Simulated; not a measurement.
# Energy along a hop: Na_i in CsCaF₃

A Na interstitial in CsCaF₃ (Pm3̄m), in a supercell of 40 atoms with charge +1. A path for a Na atom between two relaxed sites was found by the nudged elastic band method with five images, the highest of which climbs to the saddle (PBEsol). Points are images; the line only guides the eye.

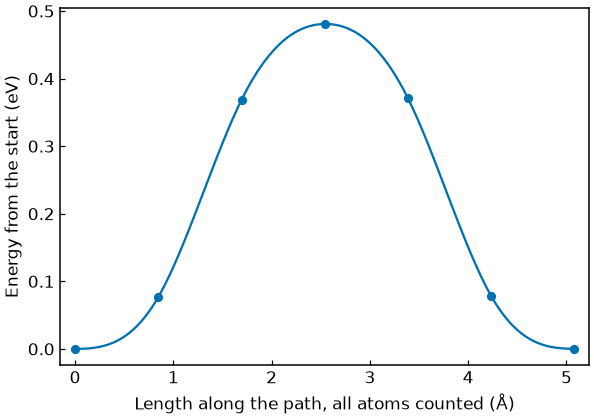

The barrier is 0.48 eV, the same both ways to within 0.01 eV. At the highest image the moving Na atom is 2.01 Å from its nearest neighbour, an F atom, against 2.14 Å at the start. With an assumed attempt frequency of 10¹³ per second, that means about 84000 hops per second at 300 K. Charged cells stand in a uniform background.

Values given without a source come from calculations.

Run time: 4 min on 4 threads of Arm Neoverse V1, shared host (nudged elastic band, PBEsol, Cs8NaCa8F24, 41 atoms, charge +1, k-mesh 1×1×1, cutoff 420 eV).
